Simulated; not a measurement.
# KCaF3 (Pm-3m): following an unstable mode, part 2 of 3

Aim: this structure of KCaF3 (Pm-3m) is to be tested for unstable modes, and one is followed downhill.

DFT PBEsol, scalar-relativistic, plane waves, PAW; PAW set soft_1.

So far, highest frequency on the path or at a solved wavevector (cm⁻¹): step 2 (response at finite wavevector) 511. Also lowest frequency on the path (cm⁻¹): step 2 -97.0.

## (4) The mode frozen in, largest atomic shift 0.6 Å

The atoms are moved along the unstable eigenvector, the largest shift by 0.6 Å, with the cell fixed.

input.yaml reads:

```yaml
crystal:
  lattice:
    - [4.4069609864, 4.4069609864, 0.0]
    - [4.4069609864, 0.0, 4.4069609864]
    - [4.4069609864, 0.0, -4.4069609864]
  atoms:
    - { symbol: K, position: [0.5, 0.25, 0.75] }
    - { symbol: K, position: [0.5, 0.75, 0.25] }
    - { symbol: Ca, position: [0.0, 0.0, 0.0] }
    - { symbol: Ca, position: [0.0, 0.5, 0.5] }
    - { symbol: F, position: [0.5, 0.7981356733, 0.7018643267] }
    - { symbol: F, position: [0.5, 0.2018643267, 0.2981356733] }
    - { symbol: F, position: [-0.0962713466, 0.3462713466, 0.8462713466] }
    - { symbol: F, position: [0.0962713466, 0.6537286534, 0.1537286534] }
    - { symbol: F, position: [0.0, 0.2018643267, 0.2981356733] }
    - { symbol: F, position: [0.0, 0.7981356733, 0.7018643267] }
kpoints:
  mp_grid: { grid: [6, 6, 6] }
hamiltonian:
  xc: pbesol
  pseudopotentials: { kind: paw, paw: { folder: soft_1 }, xc_functional: pbe }
scf:
  occupations: { method: gaussian, width: 0.02 }
output:
  forces: true
  stress: true
  eigenvalues: true
```

Command:

```sh
> dft run input.yaml --threads 4 --pin off --max-ram 10240MiB --backend cpu --events-out ev --progress --plain --runs-dir out
```

Numbers of over 12 decimals in the logs are rounded to 6 here.

The log of the run:

```text
[...]
Crystal: 10 atoms, lattice volume = 171.178 Å³
Basis set: ecut = 420 eV, 3383 PW (Γ), exchange–correlation on 90×90×90 points (8 copies of the dense FFT grid, shifted against one another)
Bands: 50, of which v1, the nominal top of the filled ones, is band 40 counted from 1 (39 counted from 0)
Symmetry: 8 space group operations
[...]
k-points: 46 of 216
[...]
k-point 0: bands = [... 36 lower, 1.1709, 1.1821, 1.2018, 1.2596, 7.7505, 10.1746, 10.3237, 10.3844, ... 5 higher]
  k-point 1: bands = [... 36 lower, 1.1550, 1.1654, 1.2008, 1.2425, 8.0246, 10.2645, 10.3734, 10.4149, ... 5 higher]
  k-point 2: bands = [... 36 lower, 1.1015, 1.1787, 1.1923, 1.2061, 8.7412, 10.4283, 10.5009, 10.5024, ... 5 higher]
  k-point 45: bands = [... 36 lower, 1.0227, 1.0650, 1.1022, 1.2147, 10.0978, 10.3426, 10.5113, 10.5205, ... 5 higher]
[key lines of the parts left out:]
SCF converged after 10 iterations
Free energy (F): -11439.939572 eV
Fermi energy:    4.522455 eV
P = ⅓ Tr σ = -1.6570 GPa (-16.570 kbar)
```

The job ended after 9.1 s (4 threads of Arm Neoverse V1, shared host; peak memory 0.68 GiB; 35 s of CPU time).

This step gave:

```yaml
pressure: -1.657 GPa
gap_on_the_k_mesh: 6.456 eV
energy_from_the_undistorted_cell: -17.39 meV/atom
```

The energy, extrapolated to zero smearing, is -17.39 meV/atom against the undistorted cell.

The run ends at a pressure of -1.66 GPa, with forces up to 0.28 eV/Å.

## (5) Energy along the mode, all amplitudes (two of the runs are shown above)

An imaginary frequency means negative curvature, so the energy should fall and then rise again as anharmonic terms take over.

This step gave:

- depth at the lowest point sampled: 17.39 meV/atom
- largest atomic shift at that point: 0.6 Å

The energy from the parent by largest atomic shift:

```
largest atomic shift (Å)  energy from the parent (meV/atom)
                   0.000                                  0
                   0.040                              -0.21
                   0.080                             -0.833
                   0.140                              -2.49
                   0.220                              -5.82
                   0.320                              -11.0
                   0.450                              -17.1
                   0.600                              -17.4
```

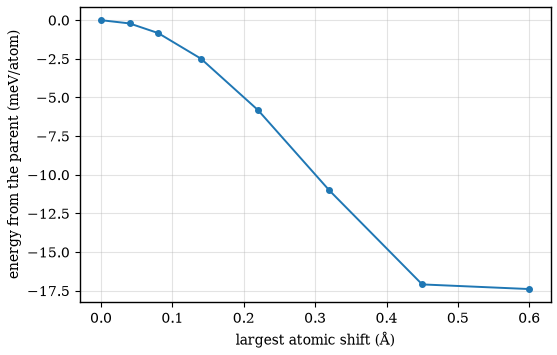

Energy from the parent, plotted against largest atomic shift.

Displacement at unit largest shift by atom:

```
atom   x (Å)   y (Å)   z (Å)   size
  K1   0.000   0.000   0.000  0.000
  K2   0.000   0.000   0.000  0.000
 Ca3   0.000   0.000   0.000  0.000
 Ca4   0.000   0.000   0.000  0.000
  F5   0.000   0.000   0.707  0.707
  F6   0.000   0.000  -0.707  0.707
  F7   0.707  -0.707   0.000  1.000
  F8  -0.707   0.707   0.000  1.000
  F9   0.000   0.000  -0.707  0.707
 F10   0.000   0.000   0.707  0.707
```

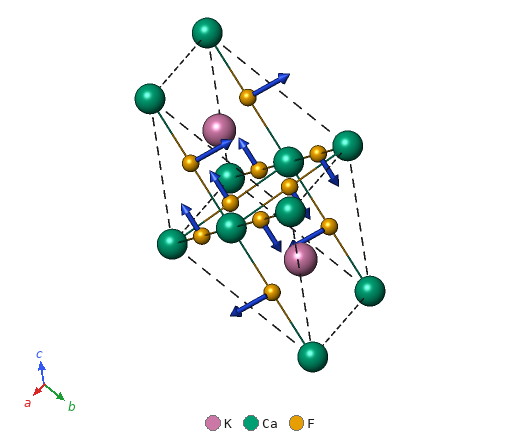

Displacement at unit largest shift as arrows, the longest 1.000 Å. Some periodic images of atoms are drawn too.

The lowest of the steps tried is the last one, at 0.6 Å, 17.4 meV/atom below the parent; the bottom of the well need not coincide with a step.

## (6) Relaxing from the distorted cell

Starting from the lowest point found, all atoms and the cell are let go, so that strain and other modes of the same symmetry can join in.

input.yaml: that of step 4 with these lines changed.

```diff
@@ -22,3 +22,3 @@
 scf:
-  occupations: { method: gaussian, width: 0.02 }
+  occupations: { method: fixed }
 output:
@@ -27 +27,6 @@
   eigenvalues: true
+relax:
+  adjacent_minimum: "off"
+  f_tol: 0.002
+  max_steps: 120
+  cell: { stress_tol: 0.03 }
```

The log of the run:

```text
[...]
Crystal: 10 atoms, lattice volume = 171.178 Å³
Basis set: ecut = 420 eV, 3383 PW (Γ), exchange–correlation on 90×90×90 points (8 copies of the dense FFT grid, shifted against one another)
Bands: 50, of which v1, the nominal top of the filled ones, is band 40 counted from 1 (39 counted from 0)
Symmetry: 8 space group operations
[...]
k-points: 46 of 216
[...]
SCF iter   1: F=—  HF=-11453.463860 eV  |F-HF|=—  |Δ(HF+E_count)|=         —  Δρ=1.84e-1  dr2=5.28e1  ethr=3.10e-3  ⟨swp⟩=7.7  Hψ=10716  notcnv=0  defer=305
[...]
SCF iter  11: F=-11439.939572 eV  HF=-11439.939572 eV  |F-HF|=1.08e-9  |Δ(HF+E_count)|=   1.46e-8  Δρ=1.79e-6  dr2=3.90e-9  ethr=1.25e-10  ⟨swp⟩=14.8  Hψ=13607  notcnv=0
SCF 1 converged in 11 iterations: F = -11439.939572 eV  dr2 = 3.90e-9
[...]
relax step   1: F+E_penalty+E_count = -11439.93957186 eV  Δ(F+E_penalty+E_count) = +0.000e0 eV  max|allowed force component| = 2.002e-1 eV/Å  Δτ_max = 0.0000 Å  P = -1.657 GPa  Ω = 171.178 Å³  (11 SCF iters, dr2 threshold 1.00e-7 eV, accepted)
Crystal: 10 atoms, lattice volume = 165.235 Å³
Basis set: ecut = 420 eV, 3247 PW (Γ), exchange–correlation on 90×90×90 points (8 copies of the dense FFT grid, shifted against one another)
[...]
iter 1 solved again at ethr=3.22e-4 eV; its pass at ethr=3.10e-3 eV (dr2=2.58e-1 eV) is discarded
[...]
SCF iter   7: F=-11440.005646 eV  HF=-11440.005645 eV  |F-HF|=4.47e-7  |Δ(HF+E_count)|=   6.52e-7  Δρ=1.96e-5  dr2=4.58e-7  ethr=1.25e-9  ⟨swp⟩=10.1  Hψ=12995  notcnv=0
SCF 2 converged in 7 iterations: F = -11440.005646 eV  dr2 = 4.58e-7
relax step   2: F+E_penalty+E_count = -11440.00564555 eV  Δ(F+E_penalty+E_count) = -6.607e-2 eV  max|allowed force component| = 1.110e-1 eV/Å  Δτ_max = 0.1352 Å  P = +0.110 GPa  Ω = 165.235 Å³  energy of the carried Pulay correction = +9.290e-3 eV  (7 SCF iters, dr2 threshold 1.00e-6 eV, accepted)
Crystal: 10 atoms, lattice volume = 164.800 Å³
Basis set: ecut = 420 eV, 3231 PW (Γ), exchange–correlation on 90×90×90 points (8 copies of the dense FFT grid, shifted against one another)
[...]
SCF iter   6: F=-11440.017750 eV  HF=-11440.017750 eV  |F-HF|=1.23e-7  |Δ(HF+E_count)|=   2.24e-6  Δρ=1.62e-5  dr2=2.97e-7  ethr=9.62e-10  ⟨swp⟩=11.6  Hψ=12239  notcnv=0
SCF 3 converged in 6 iterations: F = -11440.017750 eV  dr2 = 2.97e-7
relax step   3: F+E_penalty+E_count = -11440.01775003 eV  Δ(F+E_penalty+E_count) = -1.210e-2 eV  max|allowed force component| = 2.831e-2 eV/Å  Δτ_max = 0.0541 Å  P = +0.242 GPa  Ω = 164.800 Å³  energy of the carried Pulay correction = +9.982e-3 eV  (6 SCF iters, dr2 threshold 7.70e-7 eV, accepted)
[...]
relax step   4: F+E_penalty+E_count = -11440.01823588 eV  Δ(F+E_penalty+E_count) = -4.859e-4 eV  max|allowed force component| = 8.923e-3 eV/Å  Δτ_max = 0.0091 Å  P = -0.015 GPa  Ω = 165.581 Å³  energy of the carried Pulay correction = +8.739e-3 eV  (6 SCF iters, dr2 threshold 3.63e-7 eV, accepted)
[...]
relax step   5: F+E_penalty+E_count = -11440.01839390 eV  Δ(F+E_penalty+E_count) = -1.580e-4 eV  max|allowed force component| = 1.019e-3 eV/Å  Δτ_max = 0.0059 Å  P = +0.006 GPa  Ω = 165.591 Å³  energy of the carried Pulay correction = +8.723e-3 eV  (6 SCF iters, dr2 threshold 2.41e-8 eV, accepted)
[...]
relax step   6: F+E_penalty+E_count = -11440.01164137 eV  Δ(F+E_penalty+E_count) = +6.753e-3 eV  max|allowed force component| = 9.912e-4 eV/Å  Δτ_max = 0.0000 Å  P = -0.096 GPa  Ω = 165.591 Å³  stress off target by 1.22e-1 GPa  SCF on the basis re-selected at this cell (its energy is not comparable with the rows above)  (7 SCF iters)
[...]
relax step   7: F+E_penalty+E_count = -11440.01222665 eV  Δ(F+E_penalty+E_count) = -5.853e-4 eV  max|allowed force component| = 2.609e-4 eV/Å  Δτ_max = 0.0023 Å  P = -0.001 GPa  Ω = 165.285 Å³  energy of the carried Pulay correction = +4.788e-4 eV  (5 SCF iters, dr2 threshold 3.74e-8 eV, accepted)
[...]
SCF iter   5: F=-11440.011809 eV  HF=-11440.011809 eV  |F-HF|=9.09e-12  |Δ(HF+E_count)|=  1.73e-10  Δρ=8.18e-8  dr2=9.08e-12  ethr=1.00e-12  ⟨swp⟩=14.7  Hψ=13031  notcnv=0
SCF 8 converged in 5 iterations: F = -11440.011809 eV  dr2 = 9.08e-12
relax step   8: F+E_penalty+E_count = -11440.01180893 eV  Δ(F+E_penalty+E_count) = +4.177e-4 eV  max|allowed force component| = 2.612e-4 eV/Å  Δτ_max = 0.0000 Å  P = -0.005 GPa  Ω = 165.285 Å³  stress off target by 1.16e-2 GPa  SCF on the basis re-selected at this cell (its energy is not comparable with the rows above)  (5 SCF iters)
[...]
SCF converged after 5 iterations
Free energy (F): -11440.011809 eV
[...]
Internal energy: -11440.011809 eV  (E = F + TS)
E sigma→0 (E₀):  -11440.011809 eV
Fermi energy:    1.514866 eV
[...]
--- Forces (eV/Å), atoms counted from 1 ---
  atom   1  K     -0.00024639     0.00024639    -0.00000000
  atom   2  K      0.00024639    -0.00024639     0.00000000
  atom   3  Ca    -0.00000000     0.00000000     0.00000000
  atom   4  Ca    -0.00000000    -0.00000000     0.00000000
  atom   5  F      0.00000000    -0.00000000     0.00026125
  atom   6  F     -0.00000000     0.00000000    -0.00026125
  atom   7  F      0.00003732    -0.00003732     0.00000000
  atom   8  F     -0.00003732     0.00003732    -0.00000000
  atom   9  F     -0.00000000     0.00000000    -0.00026125
  atom  10  F      0.00000000    -0.00000000     0.00026125
  max |Σ_I F_I| component: 1.63e-19 eV/Å
--- Stress (GPa, compression-positive) ---
       -0.005772      -0.005816      -0.000000
       -0.005816      -0.005772       0.000000
       -0.000000       0.000000      -0.003913
  P = ⅓ Tr σ = -0.0052 GPa (-0.052 kbar)
--- Band table (eV; the first three rows and the last of 46) ---
  k-point 0: bands = [... 36 lower, 1.4354, 1.4528, 1.4600, 1.4771, 8.1838, 10.5374, 10.6656, 10.8171, ... 6 higher]
  k-point 1: bands = [... 36 lower, 1.4206, 1.4426, 1.4473, 1.4587, 8.4655, 10.6321, 10.7344, 10.8512, ... 6 higher]
  k-point 2: bands = [... 36 lower, 1.3642, 1.3926, 1.4578, 1.4647, 9.1968, 10.8281, 10.8754, 10.9448, ... 6 higher]
  k-point 45: bands = [... 36 lower, 1.2752, 1.3300, 1.3770, 1.4794, 10.5276, 10.7900, 10.8839, 10.9527, ... 6 higher]
--- Relaxed structure (6 steps of the walk, 6 accepted, 2 SCFs on fresh bases) ---
  F+E_penalty+E_count = -11440.01180893 eV   max|allowed force component| = 2.612e-4 eV/Å   (the final SCF, on the basis selected at the relaxed cell)
  cell:  # Å, volume = 165.2845 Å³
    - [4.368284, 4.368284, 0.0]
    - [4.369192, -0.000908536, 4.329122]
    - [4.369192, -0.000908536, -4.329122]
  atoms:
    - { symbol: K, position: [0.516071, 0.233929, 0.733929] }
    - { symbol: K, position: [0.483929, 0.766071, 0.266071] }
    - { symbol: Ca, position: [-2.755428144091013e-19, 2.3617955520780114e-19, 1.574530368052008e-19] }
    - { symbol: Ca, position: [-3.2526065174565133e-19, 0.5, 0.5] }
    - { symbol: F, position: [0.5, 0.801503, 0.698497] }
    - { symbol: F, position: [0.5, 0.198497, 0.301503] }
    - { symbol: F, position: [-0.092125, 0.342125, 0.842125] }
    - { symbol: F, position: [0.092125, 0.657875, 0.157875] }
    - { symbol: F, position: [-2.981555974335137e-19, 0.198497, 0.301503] }
    - { symbol: F, position: [-3.7947076036992655e-19, 0.801503, 0.698497] }
```

It took 55 s on 4 threads; peak memory 0.71 GiB; 3.6 min of CPU time.

Relaxation path:

```
step  energy less that of the first step (eV)  largest force component (eV/Å)  pressure (GPa)  volume (Å³)
   1                                   0.0000                          0.2002           -1.66       171.18
   2                                  -0.0661                          0.1110            0.11       165.23
   3                                  -0.0782                          0.0283            0.24       164.80
   4                                  -0.0787                          0.0089           -0.02       165.58
   5                                  -0.0788                          0.0010            0.01       165.59
  6*                                  -0.0721                          0.0010           -0.10       165.59
   7                                  -0.0727                          0.0003            0.00       165.28
  8*                                  -0.0722                          0.0003           -0.01       165.28
```

Relaxation steps marked * repeat the geometry before them on a plane-wave basis chosen anew for their cell, so energy and pressure can jump there.

The run keeps the 8 symmetry operations that it works with, so distortions that break them were not tested.

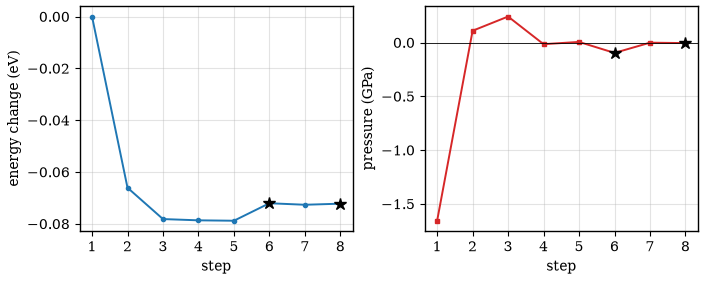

Energy and pressure along the relaxation. Stars mark steps on a basis chosen anew.

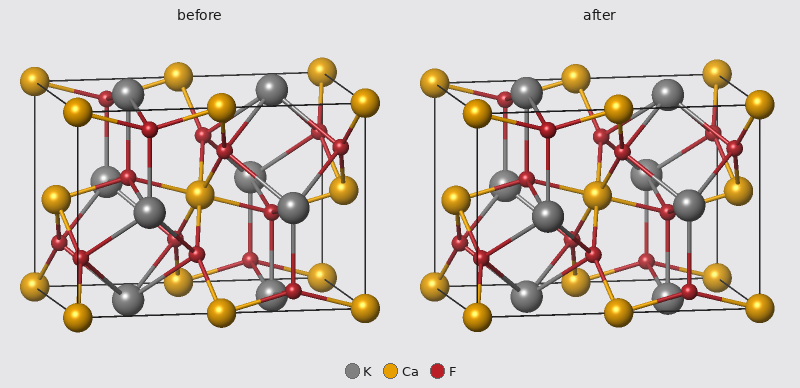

Before and after, at one scale.

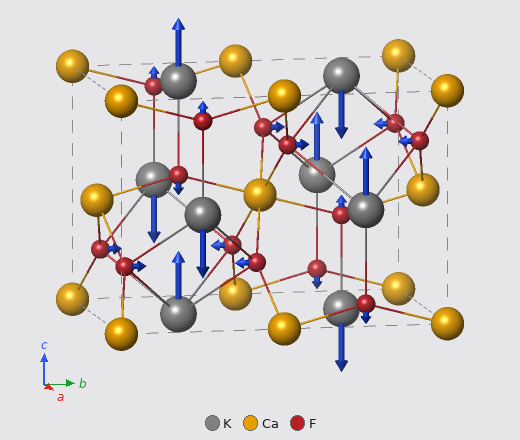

Displacements in the relaxation, exaggerated, measured against the changing cell; the longest in the cell stands for 0.10 Å. Some periodic images of atoms are drawn too.

```
conventional cell, symmetrised  before  after  change
                         a (Å)   6.232  6.178  -0.9 %
                         b (Å)   8.814  8.658  -1.8 %
                         c (Å)   6.232  6.180  -0.8 %
              volume (Å³/atom)   17.12  16.53  -3.4 %
```

The atoms that moved most (Å, as changes of fractional coordinates times the final cell):

```
atom      dx      dy      dz  length
  K2   0.070  -0.070   0.000   0.099
  K1  -0.070   0.070   0.000   0.099
  F5   0.000   0.000   0.029   0.029
  F6   0.000   0.000  -0.029   0.029
 F10   0.000   0.000   0.029   0.029
  F9   0.000   0.000  -0.029   0.029
  F7  -0.018   0.018   0.000   0.026
  F8   0.018  -0.018   0.000   0.026
```

This step gave:

```
pressure          : -0.005152 GPa
gap on the k-mesh : 6.669 eV
volume per atom   : 16.53 Å³
```

The distorted start has space group Imma; the relaxation ends in Imma.

## (7) The new phase in its own primitive cell

The relaxed structure is symmetrised, reduced to its primitive cell and relaxed tightly, as its phonons need.

input.yaml, the sections that differ from step 6:

```yaml
crystal:
  lattice:
    - [-3.0888431957, 4.3291220412, 3.0901280598]
    - [3.0888431957, -4.3291220412, 3.0901280598]
    - [3.0888431957, 4.3291220412, -3.0901280598]
  atoms:
    - { symbol: K, position: [0.7339285785, 0.4839285785, 0.25] }
    - { symbol: K, position: [0.2660714215, 0.5160714215, 0.75] }
    - { symbol: Ca, position: [0.0, 0.0, 0.0] }
    - { symbol: Ca, position: [0.5, 0.0, 0.5] }
    - { symbol: F, position: [0.6984966193, 0.5, 0.6984966193] }
    - { symbol: F, position: [0.3015033807, 0.5, 0.3015033807] }
    - { symbol: F, position: [0.8421249946, 0.0921249946, 0.75] }
    - { symbol: F, position: [0.1578750054, 0.9078750054, 0.25] }
    - { symbol: F, position: [0.3015033807, 0.0, 0.8015033807] }
    - { symbol: F, position: [0.6984966193, 0.0, 0.1984966193] }
relax:
  adjacent_minimum: "off"
  f_tol: 0.001
  max_steps: 60
  cell: { stress_tol: 0.01 }
# kpoints, hamiltonian, scf, output: as in step 6
```

The log of the run:

```text
[...]
Crystal: 10 atoms, lattice volume = 165.285 Å³
Basis set: ecut = 420 eV, 3247 PW (Γ), exchange–correlation on 90×90×90 points (8 copies of the dense FFT grid, shifted against one another)
Bands: 50, of which v1, the nominal top of the filled ones, is band 40 counted from 1 (39 counted from 0)
Symmetry: 8 space group operations
[...]
k-points: 46 of 216
[...]
- { symbol: K, position: [0.266076, 0.516076, 0.75] }
    - { symbol: Ca, position: [0, 0, 0] }
    - { symbol: Ca, position: [0.5, 0, 0.5] }
    - { symbol: F, position: [0.698478, 0.5, 0.698478] }
    - { symbol: F, position: [0.301522, 0.5, 0.301522] }
    - { symbol: F, position: [0.842147, 0.092147, 0.750000] }
    - { symbol: F, position: [0.157853, 0.907853, 0.25] }
    - { symbol: F, position: [0.301522, -5.551115123125783e-17, 0.801522] }
    - { symbol: F, position: [0.698478, 0.0, 0.198478] }
[key lines of the parts left out:]
SCF converged after 5 iterations
Free energy (F): -11440.011832 eV
Fermi energy:    1.515734 eV
P = ⅓ Tr σ = -0.0005 GPa (-0.005 kbar)
```

The job ended after 21 s (4 threads; peak memory 0.7 GiB; 83 s of CPU time).

Little changed from the start: no atom moved by 0.005 Å and no cell edge by 0.1 %.

Numbers from this step:

| Item | Value |
| --- | --- |
| pressure | -4.52e-4 GPa |
| direct gap on mesh | 6.707 eV |

The largest force component left is 0.12 meV/Å and the pressure is 0.000 GPa, within the tolerances set. The cell now holds 16.53 Å³/atom.

(Part 2 of 3 ends here.)

[Logs are printed without paths, hosts, clocks, repeated set-up lines and the standing remarks that a program may print on its own settings, such as how far it seeks lower states.]

[Hosts, paths, dates, database ids (printed as entryN), source tags and the programs' standing remarks are cut or masked in the printed files.]
